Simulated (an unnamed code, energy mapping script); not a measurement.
## VCl2O monolayer: exchange couplings from total energies

Wanted: the magnetic order of VCl2O monolayer, its couplings and an estimate of its ordering temperature, by r²SCAN.

Calculated with the unnamed code; r²SCAN; plane waves, collinear spin, no spin–orbit coupling.

### Step 1. The structure

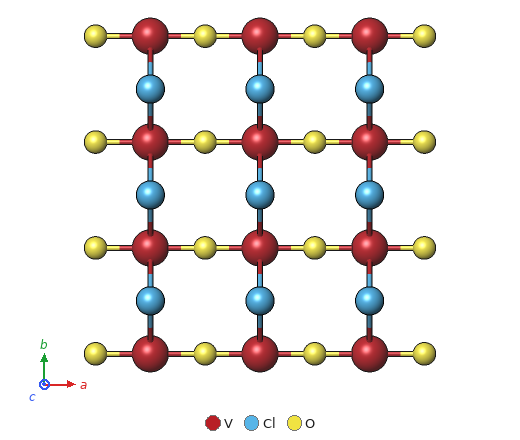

The cell as given, from above (vanadium red, chlorine blue, oxygen yellow). 3×3×1 cells are drawn. Some periodic images of atoms are drawn too.

The cell holds 4 atoms: 1 V, 2 Cl and 1 O. Cell: a = 3.642 Å, b = 3.518 Å, c = 18.329 Å, α = 90.0°, β = 90.0°, γ = 90.0°. It derives from VCl2O. one layer cut from the bulk crystal, unrelaxed, 15 A of vacuum. Vacuum lies along c.

The cell comes from a database of computed structures, and need not be the one that the compound takes in experiment.

The meta-GGA has less self-interaction than a GGA and tends to give larger moments than a GGA does.

### Step 2. Parallel start in cell A (8 atoms)

Each cell gets its own parallel run on the same mesh, so that most of the mesh error cancels in the differences.

File input.yaml:

```yaml
crystal:
  lattice:
    - [3.64216, 3.517888, 0.0]
    - [0.0, 7.035776, 0.0]
    - [0.0, 0.0, 18.329395]
  atoms:
    - { symbol: V, position: [0.5, 0.75, 0.5], spin: 2.0 }
    - { symbol: V, position: [0.5, 0.25, 0.5], spin: 2.0 }
    - { symbol: Cl, position: [0.5, 0.0, 0.409179] }
    - { symbol: Cl, position: [0.5, 0.5, 0.409179] }
    - { symbol: Cl, position: [0.5, 0.0, 0.590821] }
    - { symbol: Cl, position: [0.5, 0.5, 0.590821] }
    - { symbol: O, position: [0.0, 0.0, 0.5] }
    - { symbol: O, position: [0.0, 0.5, 0.5] }
magnetization:
  spin_polarized: true
kpoints:
  mp_grid: { grid: [7, 7, 1] }
hamiltonian:
  xc: r2scan
scf:
  occupations: { method: fermi_dirac, width: 0.05 }
output:
  eigenvalues: true
```

Command:

```sh
> dft run input.yaml --threads 4 --pin off --max-ram 8192MiB --backend cpu --events-out ev --progress --plain --runs-dir out
```

Numbers of over 12 decimals in the logs are rounded to 6 here.

Log:

```text
Engine: dft, aarch64-unknown-linux-gnu
Pseudopotentials: kind: paw
Pseudopotential: V, paw, valence charge 13, recommended cutoff 500 eV (meta_gga), V.paw
Pseudopotential: Cl, paw, valence charge 7, recommended cutoff 500 eV (meta_gga), Cl.paw
Pseudopotential: O, paw, valence charge 6, recommended cutoff 500 eV (meta_gga), O.paw
Functional definition: r2SCAN
  parameter k0 = 0.174
  parameter k1 = 0.065
  parameter a1 = 4.9479
  exchange = r2scan_x(k0 = k0, k1 = k1, a1 = a1)
  correlation = r2scan_c
Crystal: 8 atoms, lattice volume = 469.698 Å³
Basis set: ecut = 500 eV, 11951 PW (Γ), exchange–correlation on 160×216×540 points (64 copies of the dense FFT grid, shifted against one another)
Bands: 43, of which v1, the nominal top of the filled ones, is band 33 counted from 1 (32 counted from 0)
Symmetry: 16 space group operations
Space group: Pmmm (ITA 47), of the structure as read, at distance tolerance 7.8e-5 Å
Magnetic group: BNS 47.249 (UNI 347), of the structure as read, at distance tolerance 7.8e-5 Å
k-points: 16 of 49
Non-local potential: V, projectors of the file, l = 0: 3, l = 1: 2, l = 2: 3, l = 3: 1
Non-local potential: Cl, projectors of the file, l = 0: 2, l = 1: 2, l = 2: 2
Non-local potential: O, projectors of the file, l = 0: 2, l = 1: 2, l = 2: 1
PAW form: soft (Blöchl's): semilocal exchange-correlation on the pseudo side does not see the compensation charge
PAW frozen core: V, regenerated for the run's functional (the file was generated under x = pbe(κ = 0.804, μ = 0.219515), c = pbe(β = 0.066725))
PAW frozen core: Cl, regenerated for the run's functional (the file was generated under x = pbe(κ = 0.804, μ = 0.219515), c = pbe(β = 0.066725))
PAW frozen core: O, regenerated for the run's functional (the file was generated under x = pbe(κ = 0.804, μ = 0.219515), c = pbe(β = 0.066725))
PAW one-centre angular grid: V, 590 points (default); XC on 160 Gauss nodes
PAW one-centre angular grid: Cl, 302 points (default); XC on 160 Gauss nodes
PAW one-centre angular grid: O, 302 points (default); XC on 160 Gauss nodes
Initial density: superposition of atomic densities (neutral atoms: chi_scale 0, normalization atom)
Starting moments: Σ|m| = 4 μB on 2 of 8 sites
Initial wavefunctions: pseudopotential atomic-orbital guess
Functional: x = r2scan, c = r2scan; τ floored in thin density (d = 2e-4 eV/Å³)
SCF iter   1: F=—  HF=-11320.499394 eV  |F-HF|=—  |Δ(HF+E_count)|=         —  Δρ=4.14e-2 (↑4.14e-2 ↓3.18e-2)  dr2=2.44e1  dr2_τ=4.04e-1  dr2_m=8.37e-1  M=2.000 μB ∫|m|=3.070 μB  β_m=0.60  ethr=3.10e-3  ⟨swp⟩=8.8  Hψ=6040  notcnv=0
Mixer restart at iter 1: flushing history
preconditioner: auto → LDOS  [metal: Δε(μ)=0.013 eV  Ē_g=9.529 eV  σ=0.050 eV  W_gap=0.06  n_scr=66 (ndim 8)  ℏωp=11.6 eV  f_vac=0.650  D(μ)=6.95/eV (n_scr^D=36)]
spin=Collinear: LDOS preconditioning applied to the charge; magnetization (m = ρ↑ − ρ↓) channel mixes plain (no charge-response kernel on spin).
SCF iter   2: F=—  HF=-11315.886313 eV  |F-HF|=—  |Δ(HF+E_count)|=    4.61e0  Δρ=1.90e-2 (↑1.90e-2 ↓1.42e-2)  dr2=5.10e0  dr2_τ=7.14e-2  dr2_m=2.19e-1  M=2.000 μB ∫|m|=3.196 μB  β_m=1.00  ethr=3.10e-3  ⟨swp⟩=3.0  Hψ=2948  notcnv=0  defer=52  κ⁻¹=1.0e0(r=1)
SCF iter   3: F=—  HF=-11315.200116 eV  |F-HF|=—  |Δ(HF+E_count)|=   6.86e-1  Δρ=8.57e-3 (↑8.57e-3 ↓7.65e-3)  dr2=1.17e0  dr2_τ=9.16e-3  dr2_m=8.36e-3  M=2.000 μB ∫|m|=3.214 μB  β_m=1.00  ethr=3.10e-3  ⟨swp⟩=2.5  Hψ=2655  notcnv=0  defer=52  κ⁻¹=4.9e-2(r=2)
SCF iter   4: F=—  HF=-11315.028948 eV  |F-HF|=—  |Δ(HF+E_count)|=   1.71e-1  Δρ=3.59e-3 (↑3.59e-3 ↓3.19e-3)  dr2=1.92e-1  dr2_τ=3.12e-3  dr2_m=2.07e-3  M=2.000 μB ∫|m|=3.093 μB  β_m=1.00  ethr=1.78e-3  ⟨swp⟩=2.8  Hψ=2236  notcnv=0  defer=52  κ⁻¹=2.0e-2(r=3)
SCF iter   5: F=—  HF=-11315.063100 eV  |F-HF|=—  |Δ(HF+E_count)|=         —  Δρ=2.14e-3 (↑1.75e-3 ↓2.14e-3)  dr2=1.77e-2  dr2_τ=1.00e-3  dr2_m=5.55e-3  M=2.000 μB ∫|m|=2.913 μB  β_m=1.00  ethr=2.90e-4  ⟨swp⟩=2.2  Hψ=2409  notcnv=0  defer=52  κ⁻¹=2.0e-2(r=3)
SCF iter   6: F=—  HF=-11315.075394 eV  |F-HF|=—  |Δ(HF+E_count)|=   1.23e-2  Δρ=1.15e-3 (↑9.88e-4 ↓1.15e-3)  dr2=6.95e-3  dr2_τ=2.66e-4  dr2_m=4.58e-4  M=2.000 μB ∫|m|=2.859 μB  β_m=1.00  ethr=2.68e-5  ⟨swp⟩=2.4  Hψ=2602  notcnv=0  defer=52  κ⁻¹=4.2e-4(r=4)
SCF iter   7: F=—  HF=-11315.082993 eV  |F-HF|=—  |Δ(HF+E_count)|=   7.60e-3  Δρ=4.90e-4 (↑4.90e-4 ↓4.56e-4)  dr2=1.73e-3  dr2_τ=4.06e-5  dr2_m=6.86e-6  M=2.000 μB ∫|m|=2.820 μB  β_m=1.00  ethr=1.05e-5  ⟨swp⟩=2.5  Hψ=2468  notcnv=0  defer=52  κ⁻¹=6.0e-5(r=5)
SCF iter   8: F=—  HF=-11315.086146 eV  |F-HF|=—  |Δ(HF+E_count)|=   3.15e-3  Δρ=2.10e-4 (↑2.10e-4 ↓2.03e-4)  dr2=2.20e-4  dr2_τ=7.29e-6  dr2_m=3.69e-5  M=2.000 μB ∫|m|=2.817 μB  β_m=1.00  ethr=2.62e-6  ⟨swp⟩=2.0  Hψ=2428  notcnv=0  defer=52  κ⁻¹=5.9e-6(r=6)
SCF iter   9: F=—  HF=-11315.086631 eV  |F-HF|=—  |Δ(HF+E_count)|=   4.85e-4  Δρ=8.66e-5 (↑8.66e-5 ↓7.97e-5)  dr2=4.33e-5  dr2_τ=1.42e-6  dr2_m=3.68e-6  M=2.000 μB ∫|m|=2.832 μB  β_m=1.00  ethr=3.34e-7  ⟨swp⟩=2.0  Hψ=2430  notcnv=0  defer=52  κ⁻¹=9.5e-7(r=7)
SCF iter  10: F=—  HF=-11315.086713 eV  |F-HF|=—  |Δ(HF+E_count)|=   8.24e-5  Δρ=2.83e-5 (↑2.76e-5 ↓2.83e-5)  dr2=4.08e-6  dr2_τ=1.38e-7  dr2_m=1.87e-7  M=2.000 μB ∫|m|=2.834 μB  β_m=1.00  ethr=6.56e-8  ⟨swp⟩=2.0  Hψ=2069  notcnv=0  defer=52  κ⁻¹=1.8e-7(r=8)
SCF iter  11: F=—  HF=-11315.086721 eV  |F-HF|=—  |Δ(HF+E_count)|=   8.35e-6  Δρ=1.75e-5 (↑1.75e-5 ↓1.07e-5)  dr2=8.16e-7  dr2_τ=4.56e-8  dr2_m=2.09e-7  M=2.000 μB ∫|m|=2.834 μB  β_m=1.00  ethr=6.18e-9  ⟨swp⟩=2.0  Hψ=2429  notcnv=0  defer=52  κ⁻¹=2.2e-7(r=8)
SCF iter  12: F=—  HF=-11315.086723 eV  |F-HF|=—  |Δ(HF+E_count)|=   1.83e-6  Δρ=4.24e-6 (↑4.24e-6 ↓2.94e-6)  dr2=8.41e-8  dr2_τ=3.81e-9  dr2_m=3.17e-8  M=2.000 μB ∫|m|=2.833 μB  β_m=1.00  ethr=1.24e-9  ⟨swp⟩=2.0  Hψ=2427  notcnv=0  defer=52  κ⁻¹=9.3e-8(r=8)
SCF iter  13: F=—  HF=-11315.086724 eV  |F-HF|=—  |Δ(HF+E_count)|=   3.43e-7  Δρ=1.10e-6 (↑1.10e-6 ↓9.22e-7)  dr2=8.47e-9  dr2_τ=2.78e-10  dr2_m=5.03e-10  M=2.000 μB ∫|m|=2.832 μB  β_m=1.00  ethr=1.27e-10  ⟨swp⟩=2.0  Hψ=2438  notcnv=0  defer=52  κ⁻¹=3.3e-6(r=8)
SCF iter  14: F=-11315.086724 eV  HF=-11315.086724 eV  |F-HF|=1.71e-8  |Δ(HF+E_count)|=   7.09e-9  Δρ=1.06e-6 (↑7.54e-7 ↓1.06e-6)  dr2=5.86e-9  dr2_τ=2.29e-10  dr2_m=1.86e-9  M=2.000 μB ∫|m|=2.833 μB  ethr=1.28e-11  ⟨swp⟩=9.9  Hψ=5198  notcnv=0
SCF 1 converged in 14 iterations: F = -11315.086724 eV  dr2 = 5.86e-9
  greatest PAW one-centre occupation: 1.000 electrons in one spin orbital (limit 2), on the V atom at site 1 (counted from 0), in its partial waves of l = 1
this state was not tested for a lower state beside it, because the mixer in use, unlike msr1, does not test its closes by its own steps (another_mixer; see scf.mixing.algorithm and scf.lower_state_search)
SCF converged after 14 iterations
Magnetization: 2.0000 μB (34.0000 up, 32.0000 down)
Absolute magnetization: 2.8302 μB (∫|ρ↑−ρ↓|, with the PAW one-centre terms)
Spin contamination: 0.0614 ħ² per cell (⟨S²⟩ above its minimum at these occupations)
Per-site moments (μB) at R_I (Å): [(0.843751, 0.7511955), (0.843751, 0.7511955), (-0.010734, 0.998990), (-0.010734, 0.998990), (-0.010734, 0.998990), (-0.010734, 0.998990), (-0.138624, 0.7511955), (-0.138624, 0.7511955)]
Free energy (F): -11315.086724 eV
Harris-Foulkes:  -11315.086724 eV  (|F-HF|=1.71e-8)
Internal energy: -11315.085715 eV  (E = F + TS)
E sigma→0 (E₀):  -11315.086219 eV
Entropy (-TS):   -0.001008 eV (-0.126 meV/atom)
Fermi energy:    -3.474511 eV
--- Per-component energies (eV) ---
  E_band       = -1282.489547
  E_kinetic    = 1654.169877
  E_local      = -33084.611809  (includes V_loc(G=0)·N_el)
  E_nonlocal   = 109.979313
  E_hartree    = 15768.342961
  E_xc         = -811.828259
  E_vxc        = -1112.205842  (∫ρ·V_xc dr)
  E_paw        = -5222.500644  (= ΣΔE_a)
  E_vpaw       = -453.309360  (= ΣTr[D̂ρ^β])
  E_aug_tail   = 0.002411  (compensation charges beyond the density's cutoff)
  E_vtau       = 66.790624  (kinetic-family band-sum trace: ∫τ·v_τ [+ j·A + Jᵃ·Aᵃ] dr)
  E_ewald      = 10272.501507
  E_core_change = -1.141071  (= ΣΔE_core)
  E_smearing   = -0.001008  (= −TS)
  E_closure    = -0.000000  (closes the sum)
  Σ components = -11315.086724   (vs F -11315.086724, Δ=0.00e0)
--- Band table (eV; the first three rows and the last of 32) ---
  k-point 0 ↑: bands = [... 29 lower, -4.7413, -4.5276, -4.4645, -4.3413, -3.9007, -3.2402, -2.5649, -1.1225, ... 6 higher]
  k-point 1 ↑: bands = [... 29 lower, -4.7501, -4.7164, -4.6286, -4.1273, -3.8739, -3.0056, -2.5476, -0.9930, ... 6 higher]
  k-point 2 ↑: bands = [... 29 lower, -4.7932, -4.7786, -4.4444, -3.9361, -3.8193, -2.5615, -2.4073, -1.2507, ... 6 higher]
  k-point 15 ↓: bands = [... 29 lower, -5.0415, -4.9031, -4.6045, -2.3514, -1.8497, -1.2753, -0.7746, -0.4786, ... 6 higher]
```

It took 55 s on 4 threads of Arm Neoverse V1, shared host; peak memory 2.4 GiB.

Reading the cycles: dr2 is the Hartree energy of the density residual (eV), the measure of convergence; HF is the Harris–Foulkes estimate of the energy, which meets the free energy F at convergence.

Spin moment in the sphere by atom:

```tsv
atom	spin moment in the sphere (μB)
V1	0.844
V2	0.844
Cl3	-0.011
Cl4	-0.011
Cl5	-0.011
Cl6	-0.011
O7	-0.139
O8	-0.139
```

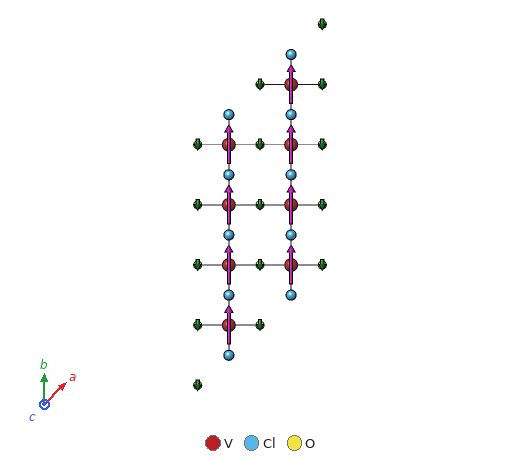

Spin moment in the sphere as arrows, the longest 0.844 μB. Up and down stand for the sign. Arrows give size and sign along the axis of quantisation, drawn up and down the page. Each arrow also spans its atom, so small moments look longer than they are. The two directions have two colours. Bonds to atoms that aren't drawn are left out. 2×2×1 cells are drawn. Some periodic images of atoms are drawn too.

The run ends ferromagnetic.

### Step 3. Order 2: compensated +−, cell A of 8 atoms

This order reverses 2 of the 2 neighbours at 3.52 Å, 2 of the 2 neighbours at 3.64 Å and 0 of the 4 neighbours at 5.06 Å, counted for an average magnetic atom.

Changes to input.yaml since step 2:

```diff
@@ -7,3 +7,3 @@
     - { symbol: V, position: [0.5, 0.75, 0.5], spin: 2.0 }
-    - { symbol: V, position: [0.5, 0.25, 0.5], spin: 2.0 }
+    - { symbol: V, position: [0.5, 0.25, 0.5], spin: -2.0 }
     - { symbol: Cl, position: [0.5, 0.0, 0.409179] }
```

Log:

```text
[...]
Crystal: 8 atoms, lattice volume = 469.698 Å³
Basis set: ecut = 500 eV, 11951 PW (Γ), exchange–correlation on 160×216×540 points (64 copies of the dense FFT grid, shifted against one another)
Bands: 43, of which v1, the nominal top of the filled ones, is band 33 counted from 1 (32 counted from 0)
Symmetry: 8 space group operations
[...]
k-points: 16 of 49
[...]
Starting moments: Σ|m| = 4 μB on 2 of 8 sites
Starting magnetic order: antiferromagnet; a translation exchanges its spin sublattices: spin-degenerate at every k-point
[...]
SCF iter   1: F=—  HF=-11320.175138 eV  |F-HF|=—  |Δ(HF+E_count)|=         —  Δρ=3.73e-2 (↑3.73e-2 ↓3.73e-2)  dr2=2.36e1  dr2_τ=3.98e-1  dr2_m=9.70e-1  M=0.000 μB ∫|m|=2.761 μB  β_m=0.30  ethr=3.10e-3  ⟨swp⟩=7.6  Hψ=2955  notcnv=0  defer=1
[...]
SCF iter   2: F=—  HF=-11316.706273 eV  |F-HF|=—  |Δ(HF+E_count)|=    3.47e0  Δρ=2.31e-2 (↑2.31e-2 ↓2.31e-2)  dr2=8.92e0  dr2_τ=4.83e-2  dr2_m=5.34e-1  M=0.000 μB ∫|m|=2.819 μB  β_m=0.30  ethr=3.10e-3  ⟨swp⟩=3.0  Hψ=1388  notcnv=0  defer=18  κ⁻¹=1.0e0(r=1)
[...]
spin=Collinear: Resta preconditioning applied to the charge; magnetization (m = ρ↑ − ρ↓) channel mixes plain (no charge-response kernel on spin).
SCF iter   3: F=—  HF=-11314.912772 eV  |F-HF|=—  |Δ(HF+E_count)|=    1.79e0  Δρ=7.09e-3 (↑7.09e-3 ↓7.09e-3)  dr2=2.83e-1  dr2_τ=2.10e-2  dr2_m=6.20e-2  M=0.000 μB ∫|m|=2.791 μB  β_m=0.30  ethr=3.10e-3  ⟨swp⟩=3.0  Hψ=1617  notcnv=0  defer=17  κ⁻¹=5.7e-2(r=2)
[...]
SCF iter  14: F=-11315.071723 eV  HF=-11315.071723 eV  |F-HF|=1.41e-8  |Δ(HF+E_count)|=   5.96e-8  Δρ=1.35e-6 (↑1.35e-6 ↓1.35e-6)  dr2=3.20e-8  dr2_τ=3.50e-10  dr2_m=1.81e-9  M=0.000 μB ∫|m|=2.371 μB  ethr=5.28e-11  ⟨swp⟩=10.2  Hψ=2377  notcnv=0
SCF 1 converged in 14 iterations: F = -11315.071723 eV  dr2 = 3.20e-8
[...]
SCF converged after 14 iterations
Magnetization: 0.0000 μB (33.0000 up, 33.0000 down)
Absolute magnetization: 2.3662 μB (∫|ρ↑−ρ↓|, with the PAW one-centre terms)
[...]
Per-site moments (μB) at R_I (Å): [(0.790469, 0.7511955), (-0.790469, 0.7511955), (-5.3443021028862946e-17, 0.998990), (3.918054129665213e-17, 0.998990), (3.616360184443442e-17, 0.998990), (-9.715348790998617e-18, 0.998990), (-7.109596103328188e-17, 0.7511955), (7.587237982104176e-17, 0.7511955)]
Free energy (F): -11315.071723 eV
[...]
Internal energy: -11315.071685 eV  (E = F + TS)
E sigma→0 (E₀):  -11315.071704 eV
Entropy (-TS):   -0.000038 eV (-0.005 meV/atom)
Fermi energy:    -3.308421 eV
[...]
--- Band table (eV; the first three rows and the last of 32) ---
  k-point 0 ↑: bands = [... 29 lower, -4.7859, -4.6410, -4.5077, -4.1183, -2.8489, -2.2518, -1.3091, -0.6278, ... 6 higher]
  k-point 1 ↑: bands = [... 29 lower, -4.7890, -4.7843, -4.6450, -4.0138, -2.6705, -2.2342, -1.1863, -0.6917, ... 6 higher]
  k-point 2 ↑: bands = [... 29 lower, -4.8317, -4.7935, -4.5237, -3.8842, -2.3073, -2.1223, -0.9943, -0.8254, ... 6 higher]
  k-point 15 ↓: bands = [... 29 lower, -4.9138, -4.8747, -4.5978, -4.0035, -2.9110, -2.3672, -1.2510, -0.6603, ... 6 higher]
```

It took 35 s on 4 threads; peak memory 2.4 GiB; 2.2 min of CPU time.

Spin moment in the sphere by atom:

```tsv
atom	spin moment in the sphere (μB)
V1	0.790
V2	-0.790
Cl3	0.000
Cl4	0.000
Cl5	0.000
Cl6	0.000
O7	0.000
O8	0.000
```

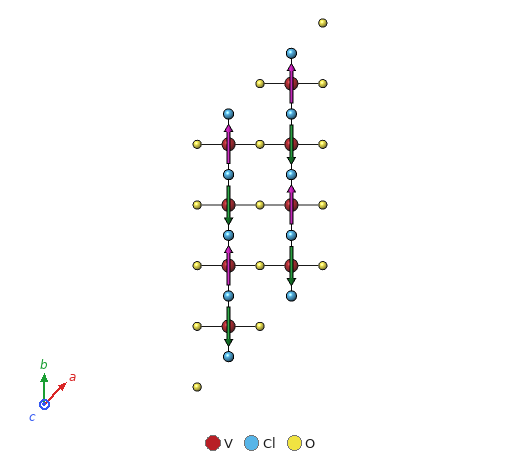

Spin moment in the sphere as arrows, the longest 0.790 μB. Up and down stand for the sign. Arrows give size and sign along the axis of quantisation, drawn up and down the page. The two directions have two colours. Bonds to atoms that aren't drawn are left out. 2×2×1 cells are drawn. Some periodic images of atoms are drawn too.

The run ends antiferromagnetic, 7.26 meV a magnetic atom above the parallel order of its cell.

### Step 4. Order 3: parallel, cell B of 8 atoms

A new cell needs its own zero of energy.

This run holds the same structure in another cell (a 5.064 → 7.284 Å, b 7.036 → 3.518 Å, γ 46.0 → 90.0°).

File input.yaml:

```yaml
crystal:
  lattice:
    - [7.28432, 0.0, 0.0]
    - [0.0, 3.517888, 0.0]
    - [0.0, 0.0, 18.329395]
  atoms:
    - { symbol: V, position: [0.25, 0.0, 0.5], spin: 2.0 }
    - { symbol: V, position: [0.75, 0.0, 0.5], spin: 2.0 }
    - { symbol: Cl, position: [0.25, 0.5, 0.409179] }
    - { symbol: Cl, position: [0.75, 0.5, 0.409179] }
    - { symbol: Cl, position: [0.25, 0.5, 0.590821] }
    - { symbol: Cl, position: [0.75, 0.5, 0.590821] }
    - { symbol: O, position: [0.0, 0.0, 0.5] }
    - { symbol: O, position: [0.5, 0.0, 0.5] }
magnetization:
  spin_polarized: true
kpoints:
  mp_grid: { grid: [4, 7, 1] }
hamiltonian:
  xc: r2scan
scf:
  occupations: { method: fermi_dirac, width: 0.05 }
output:
  eigenvalues: true
```

Log:

```text
[...]
Crystal: 8 atoms, lattice volume = 469.698 Å³
Basis set: ecut = 500 eV, 11989 PW (Γ), exchange–correlation on 216×108×540 points (64 copies of the dense FFT grid, shifted against one another)
Bands: 43, of which v1, the nominal top of the filled ones, is band 33 counted from 1 (32 counted from 0)
Symmetry: 16 space group operations
[...]
k-points: 12 of 28
[...]
k-point 0 ↑: bands = [... 29 lower, -4.7996, -4.5274, -4.4643, -4.3412, -4.2462, -3.2399, -2.5649, -1.1223, ... 6 higher]
  k-point 1 ↑: bands = [... 29 lower, -4.9287, -4.8284, -4.6571, -3.9504, -3.8969, -3.0917, -2.6744, -1.0717, ... 6 higher]
  k-point 2 ↑: bands = [... 29 lower, -5.0444, -4.9187, -4.6980, -3.7916, -3.7395, -2.9708, -2.8276, -1.0876, ... 6 higher]
  k-point 11 ↓: bands = [... 29 lower, -5.1497, -4.5558, -4.5558, -1.1240, -1.1240, -1.0900, -1.0900, -0.5896, ... 6 higher]
[key lines of the parts left out:]
SCF converged after 14 iterations
Magnetization: 2.0000 μB (34.0000 up, 32.0000 down)
Free energy (F): -11315.086336 eV
Fermi energy:    -3.485695 eV
```

Elapsed: 41 s, on 4 threads; peak memory 2 GiB; 2.4 min of CPU time.

The run ends ferromagnetic. For each magnetic atom its energy differs from the parallel run of the first cell by 0.27 meV, an error that one common reference would have brought in.

### Step 5. Compensated +− start in cell B (8 atoms)

This order reverses 0 of the 2 neighbours at 3.52 Å, 2 of the 2 neighbours at 3.64 Å and 4 of the 4 neighbours at 5.06 Å, counted for an average magnetic atom.

Changes to input.yaml since step 4:

```diff
@@ -7,3 +7,3 @@
     - { symbol: V, position: [0.25, 0.0, 0.5], spin: 2.0 }
-    - { symbol: V, position: [0.75, 0.0, 0.5], spin: 2.0 }
+    - { symbol: V, position: [0.75, 0.0, 0.5], spin: -2.0 }
     - { symbol: Cl, position: [0.25, 0.5, 0.409179] }
```

Log:

```text
[...]
Crystal: 8 atoms, lattice volume = 469.698 Å³
Basis set: ecut = 500 eV, 11989 PW (Γ), exchange–correlation on 216×108×540 points (64 copies of the dense FFT grid, shifted against one another)
Bands: 43, of which v1, the nominal top of the filled ones, is band 33 counted from 1 (32 counted from 0)
Symmetry: 8 space group operations
[...]
k-points: 12 of 28
[...]
k-point 0 ↑: bands = [... 29 lower, -4.8289, -4.6317, -4.5006, -4.2979, -2.8087, -2.2480, -1.5153, -0.6767, ... 6 higher]
  k-point 1 ↑: bands = [... 29 lower, -4.9517, -4.9088, -4.6537, -3.9348, -2.7045, -2.3495, -1.1841, -0.8405, ... 6 higher]
  k-point 2 ↑: bands = [... 29 lower, -4.9866, -4.8717, -4.8045, -3.7747, -2.6194, -2.4973, -0.8602, -0.7795, ... 6 higher]
  k-point 11 ↓: bands = [... 29 lower, -5.1141, -4.4993, -4.4910, -3.8807, -1.8806, -1.8613, -1.1436, -1.1240, ... 6 higher]
[key lines of the parts left out:]
SCF converged after 15 iterations
Magnetization: 0.0000 μB (33.0000 up, 33.0000 down)
Free energy (F): -11315.069708 eV
Fermi energy:    -3.305360 eV
```

Run time: 29 s. Hardware: 4 threads; peak memory 2 GiB.

The run ends antiferromagnetic, 8.00 meV a magnetic atom above the parallel order of its cell.

(Continued in part 2 of 2.)

[Logs and program files are shortened in this print: banners, set-up blocks, solver, clock and traceback lines can be left out without a mark of their own.]

[Logs are printed without paths, hosts, clocks, repeated set-up lines and the standing remarks that a program may print on its own settings, such as how far it seeks lower states.]

[Hosts, paths, dates, database ids (printed as entryN), source tags and the programs' standing remarks are cut or masked in the printed files.]

[Where a cell is said to come from a database of computed structures, the database is the Materials Project.]
